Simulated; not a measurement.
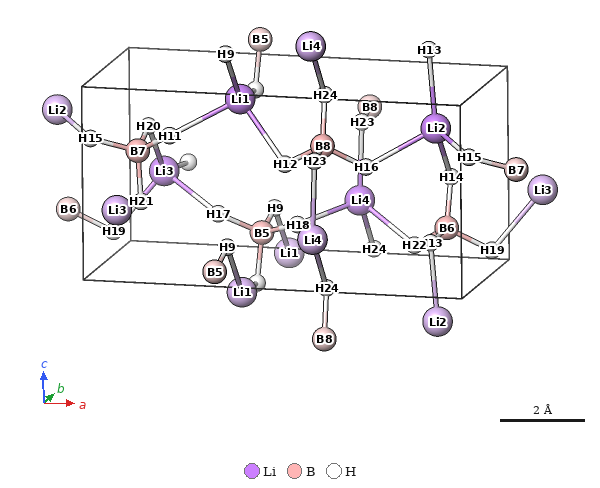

**Figure 1.** The structure (ball-and-stick view of the cell of the calculation, seen slightly off an axis; neighbours outside the cell are drawn fainter; atoms are numbered from 1 in the order of the input).

**Single-point calculation of LiBH₄**

- system: LiBH₄ (Aea2, 24 atoms in the cell)
- method: DFT PBE, scalar-relativistic, plane waves, PAW, no spin polarisation

The structure was made by a generator, so it may or may not be a known phase. Figures and captions count atoms from 1; the log counts them from 0 in places.

## Input file
```yaml
crystal:
  lattice:
    - [9.2911881401, 0.0, 0.0]
    - [0.0, 3.4163509696, 3.2899672848]
    - [0.0, -3.4163509696, 3.2899672848]
  atoms:
    - { symbol: Li, position: [0.3827819688, 0.2862569696, 0.9157507428] }
    - { symbol: Li, position: [0.8827819688, 0.4157507428, 0.7862569696] }
    - { symbol: Li, position: [0.1172180312, 0.7862569696, 0.4157507428] }
    - { symbol: Li, position: [0.6172180312, 0.9157507428, 0.2862569696] }
    - { symbol: B, position: [0.3816351674, 0.7263876573, 0.1347680761] }
    - { symbol: B, position: [0.8816351674, 0.6347680761, 0.2263876573] }
    - { symbol: B, position: [0.1183648326, 0.2263876573, 0.6347680761] }
    - { symbol: B, position: [0.6183648326, 0.1347680761, 0.7263876573] }
    - { symbol: H, position: [0.3841767362, 0.9756513498, 0.2116969049] }
    - { symbol: H, position: [0.370862386, 0.7004354666, 0.8783321736] }
    - { symbol: H, position: [0.2181211335, 0.1044723682, 0.7471987445] }
    - { symbol: H, position: [0.5088453999, 0.2116838667, 0.60574182] }
    - { symbol: H, position: [0.870862386, 0.3783321736, 0.2004354666] }
    - { symbol: H, position: [0.8841767362, 0.7116969049, 0.4756513498] }
    - { symbol: H, position: [0.0088453999, 0.10574182, 0.7116838667] }
    - { symbol: H, position: [0.7181211335, 0.2471987445, 0.6044723682] }
    - { symbol: H, position: [0.2818788665, 0.6044723682, 0.2471987445] }
    - { symbol: H, position: [0.4911546001, 0.60574182, 0.2116838667] }
    - { symbol: H, position: [0.9911546001, 0.7116838667, 0.10574182] }
    - { symbol: H, position: [0.1158232638, 0.4756513498, 0.7116969049] }
    - { symbol: H, position: [0.129137614, 0.2004354666, 0.3783321736] }
    - { symbol: H, position: [0.7818788665, 0.7471987445, 0.1044723682] }
    - { symbol: H, position: [0.629137614, 0.8783321736, 0.7004354666] }
    - { symbol: H, position: [0.6158232638, 0.2116969049, 0.9756513498] }
basis:
  ecutwfc: 420
kpoints:
  mp_grid: { grid: [4, 6, 6] }
hamiltonian:
  xc: pbe
scf:
  occupations: { method: gaussian, width: 0.02 }
output:
  forces: false
  stress: false
  eigenvalues: true
  eigenstates:
    kpoints:
      - [0.0, 0.0, 0.0]
      - [0.02957477, 0.0, 0.0]
      - [-0.02957477, 0.0, 0.0]
      - [0.0, 0.010874583, -0.010874583]
      - [0.0, -0.010874583, 0.010874583]
      - [0.0, 0.010472291, 0.010472291]
      - [0.0, -0.010472291, -0.010472291]
      - [0.020912521, 0.007689491, -0.007689491]
      - [-0.020912521, -0.007689491, 0.007689491]
      - [0.020912521, 0.007405028, 0.007405028]
      - [-0.020912521, -0.007405028, -0.007405028]
      - [0.0, 0.015094519, -0.000284463]
      - [0.0, -0.015094519, 0.000284463]
      - [0.017075002, 0.012324623, -0.000232263]
      - [-0.017075002, -0.012324623, 0.000232263]
      - [0.0, 0.0, 0.0]
      - [0.02957477, 0.0, 0.0]
      - [-0.02957477, 0.0, 0.0]
      - [0.0, 0.010874583, -0.010874583]
      - [0.0, -0.010874583, 0.010874583]
      - [0.0, 0.010472291, 0.010472291]
      - [0.0, -0.010472291, -0.010472291]
      - [0.020912521, 0.007689491, -0.007689491]
      - [-0.020912521, -0.007689491, 0.007689491]
      - [0.020912521, 0.007405028, 0.007405028]
      - [-0.020912521, -0.007405028, -0.007405028]
      - [0.0, 0.015094519, -0.000284463]
      - [0.0, -0.015094519, 0.000284463]
      - [0.017075002, 0.012324623, -0.000232263]
      - [-0.017075002, -0.012324623, 0.000232263]
    e_range: [-7.754362, 7.754362]
checkpoint:
  read: start.run
  write: ck
  compress: false
  write_wavefunctions: false
  write_every: 100000
```

Machine: 1 thread of Arm Neoverse V2, 24 GiB of memory available, shared host.

Launched with:
```bash
dft run input.yaml --threads 1 --pin off --max-ram 2560MiB --backend cpu --events-out ev --progress --plain --runs-dir out
```

## Output
```
Warning: checkpoint.read: basis.xc_grid differs: saved 2, current 1 (points along each axis for each point of the dense box; where the key is left out runs that use forces, runs that use the stress, dielectric runs by a finite field, finite-displacement phonons, runs of phonons.displacement_patterns under a GGA or a meta-GGA, phonons by method: dfpt, dielectric runs by the response, runs on support functions, runs on PAW files under a meta-GGA or a hybrid on one, runs at kind: all_electron or under a hybrid on a GGA, runs under a text's formulas of a gradient, and runs on PAW files that evaluate rPW86 or Becke's exchange or LYP's correlation can take a finer level, which can go by the root key accuracy; a number is taken as typed: the saved number, typed, holds this deck to the state's level, where the deck is accepted there); the SCF iterates at this deck's level from the saved density; a trajectory continued from that state goes on on another energy surface; basis.xc_grid: 2, typed and accepted, keeps it on the saved one
Engine: dft, aarch64-unknown-linux-gnu
Pseudopotentials: kind: paw
Pseudopotential: Li, paw, valence charge 3, recommended cutoff 420 eV (normal), Li.paw
Pseudopotential: B, paw, valence charge 3, recommended cutoff 420 eV (normal), B.paw
Pseudopotential: H, paw, valence charge 1, recommended cutoff 420 eV (normal), H.paw
Functional definition: PBE
  parameter kappa = 0.804
  parameter beta = 0.06672455060314922
  exchange = pbe_x(kappa = kappa, mu = beta*pi^2/3)
  correlation = pbe_c(beta = beta)
Crystal: 24 atoms, lattice volume = 208.860 Å³
Basis set: ecut = 420 eV, 4043 PW (Γ)
Bands: 44, of which v1, the nominal top of the filled ones, is band 20 counted from 1 (19 counted from 0)
Symmetry: 4 space group operations
Space group: Aea2 (ITA 41), of the structure as read, at distance tolerance 5.9e-5 Å
k-points: 39 of 144 (time reversal used)
Non-local potential: Li, projectors of the file, l = 0: 3, l = 1: 2, l = 2: 1
Non-local potential: B, projectors of the file, l = 0: 2, l = 1: 2, l = 2: 1
Non-local potential: H, projectors of the file, l = 0: 2, l = 1: 1
PAW form: soft (Blöchl's): semilocal exchange-correlation on the pseudo side does not see the compensation charge
PAW one-centre angular grid: Li, 110 points (default); XC on 64 Gauss nodes
PAW one-centre angular grid: B, 110 points (default); XC on 64 Gauss nodes
PAW one-centre angular grid: H, 110 points (default); XC on 64 Gauss nodes
Initial density: read from a saved state, or passed on in memory by an earlier SCF of this step, an earlier step, the calling program or the single point that the run made first
Initial wavefunctions: pseudopotential atomic-orbital guess
Functional: x = pbe(κ = 0.804, μ = 0.2195149727645171), c = pbe(β = 0.06672455060314922)
iter 1 solved again at ethr=2.80e-8 eV; its pass at ethr=3.10e-3 eV (dr2=1.12e-5 eV) is discarded
SCF iter   1: F=—  HF=-1703.810768 eV  |F-HF|=—  |Δ(HF+E_count)|=         —  Δρ=3.85e-6  dr2=2.22e-8  ethr=2.80e-8  ⟨swp⟩=5.8  Hψ=14001  notcnv=0
preconditioner: auto → Resta (q_TF=auto, 2.071 Å⁻¹)  ε∞=2.3  [insulator: Δε(μ)=6.254 eV  Ē_g=12.545 eV  σ=0.020 eV  W_gap=1.00  n_scr=38 (ndim 8)  ℏωp=14.5 eV  f_vac=0.000  D(μ)=0.00/eV (n_scr^D=0)  ε∞_Penn≈2.3]
SCF iter   2: F=-1703.810768 eV  HF=-1703.810768 eV  |F-HF|=1.16e-8  |Δ(HF+E_count)|=   7.41e-8  Δρ=2.06e-6  dr2=6.02e-9  ethr=5.55e-11  ⟨swp⟩=5.9  Hψ=5487  notcnv=0
SCF 1 converged in 2 iterations: F = -1703.810768 eV  dr2 = 6.02e-9
  greatest PAW one-centre occupation: 1.000 electrons in one spin orbital (limit 2), on the Li atom at site 2 (counted from 0), in its partial waves of l = 0
NSCF: frozen V_eff on 30 k-points
SCF converged after 2 iterations
Free energy (F): -1703.810768 eV
Harris-Foulkes:  -1703.810768 eV  (|F-HF|=1.16e-8)
Internal energy: -1703.810768 eV  (E = F + TS)
E sigma→0 (E₀):  -1703.810768 eV
Fermi energy:    0.684688 eV
--- Per-component energies (eV) ---
  E_band       = -518.167686
  E_kinetic    = 508.679928
  E_local      = -1165.495756  (includes V_loc(G=0)·N_el)
  E_nonlocal   = -61.259584
  E_hartree    = 334.853687
  E_xc         = -318.127716
  E_vxc        = -396.469806  (∫ρ·V_xc dr)
  E_paw        = -407.922126  (= ΣΔE_a)
  E_vpaw       = -73.308372  (= ΣTr[D̂ρ^β])
  E_aug_tail   = -0.021201  (compensation charges beyond the density's cutoff)
  E_ewald      = -594.518000
  E_smearing   = -0.000000  (= −TS)
  E_closure    = 0.000000  (closes the sum)
  Σ components = -1703.810768   (vs F -1703.810768, Δ=0.00e0)
--- Band table (eV; the first three rows and the last of 39) ---
  k-point 0: bands = ["-45.7882", "-45.7879", "-45.7867", "-45.7865", "-9.3324", "-8.6866", "-8.5075", "-7.8719", "-4.0811", "-3.9656", "-3.8940", "-3.8270", "-3.5926", "-3.2817", "-3.2361", "-3.2348", "-3.1881", "-2.8435", "-2.6278", "-2.4425", "3.8119", "4.4152", "4.4720", "4.8877", "4.8962", "5.3121", "5.7768", "6.2932", "6.7970", "7.0590", "7.0919", "7.6455", "8.0395", "8.1048", "8.3780", "8.9872", "9.3790", "9.6354", "9.6659", "9.7765", "9.9861", "10.2158", "10.7069", "10.7774"]
  k-point 1: bands = ["-45.7881", "-45.7879", "-45.7868", "-45.7865", "-9.2445", "-8.6454", "-8.4757", "-7.9580", "-4.2309", "-4.1543", "-3.8671", "-3.7668", "-3.7667", "-3.3621", "-3.2646", "-3.0944", "-2.9985", "-2.8741", "-2.6948", "-2.5253", "4.0778", "4.3980", "4.6707", "4.9475", "5.1538", "5.5161", "5.6073", "6.3488", "6.5707", "7.1269", "7.1567", "7.7229", "7.9915", "8.0001", "8.2817", "8.9011", "9.1620", "9.1855", "9.8353", "10.0931", "10.1909", "10.4601", "10.5349", "10.8719"]
  k-point 2: bands = ["-45.7880", "-45.7878", "-45.7868", "-45.7866", "-9.0000", "-8.5669", "-8.4119", "-8.1938", "-4.5149", "-4.5023", "-3.9568", "-3.6541", "-3.6536", "-3.4372", "-3.1798", "-3.1298", "-2.9423", "-2.9018", "-2.8146", "-2.6595", "4.2292", "4.5983", "4.7632", "5.2567", "5.4565", "5.5087", "6.2262", "6.5242", "6.5555", "7.0900", "7.1696", "7.8113", "8.0528", "8.2082", "8.5169", "8.5837", "8.9837", "9.1395", "9.2996", "9.8659", "10.0564", "10.1699", "10.7933", "11.2832"]
  k-point 38: bands = ["-45.7877", "-45.7877", "-45.7869", "-45.7869", "-8.4250", "-8.4250", "-8.3384", "-8.3384", "-4.7449", "-4.7449", "-4.2724", "-4.2724", "-3.5399", "-3.5399", "-3.4598", "-3.4598", "-3.0422", "-3.0422", "-2.8954", "-2.8954", "5.3098", "5.3098", "5.4508", "5.4508", "5.9389", "5.9389", "6.5581", "6.5581", "7.2217", "7.2217", "7.8783", "7.8783", "8.4304", "8.4304", "9.1308", "9.1308", "9.7846", "9.7846", "10.0286", "10.0286", "11.1217", "11.1217", "11.2522", "11.2522"]
```

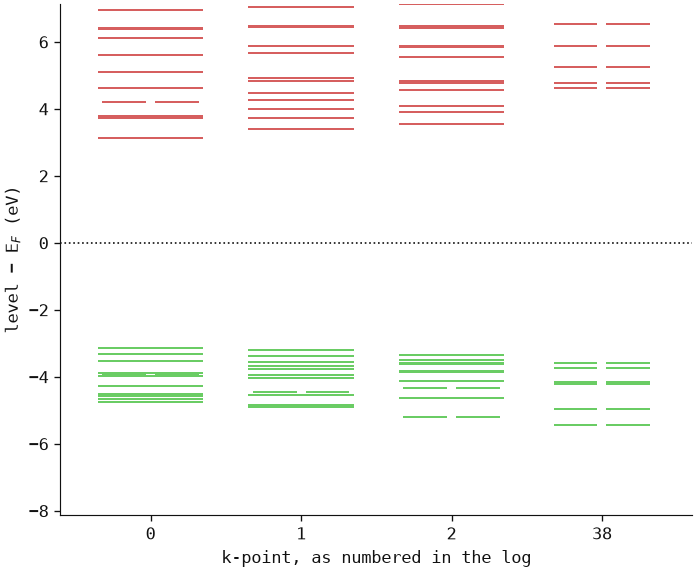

**Figure 2.** Kohn–Sham levels near the Fermi level (dotted) at the few k-points that the log prints; levels within 0.02 eV of each other stand side by side. Among these points the highest filled and lowest empty levels are 6.25 eV apart, which is the gap on the mesh.

## Results in brief

| quantity | value |
| --- | --- |
| outcome | converged |
| space group (tolerance 0.01 Å) | Aea2 (41) |
| electrons treated | 40 |
| free energy | −1703.8108 eV |
| Fermi energy | 0.685 eV |
| gap on the k-point mesh | 6.25 eV |
| wall time | 45 s |
| peak memory | 0.52 GiB |
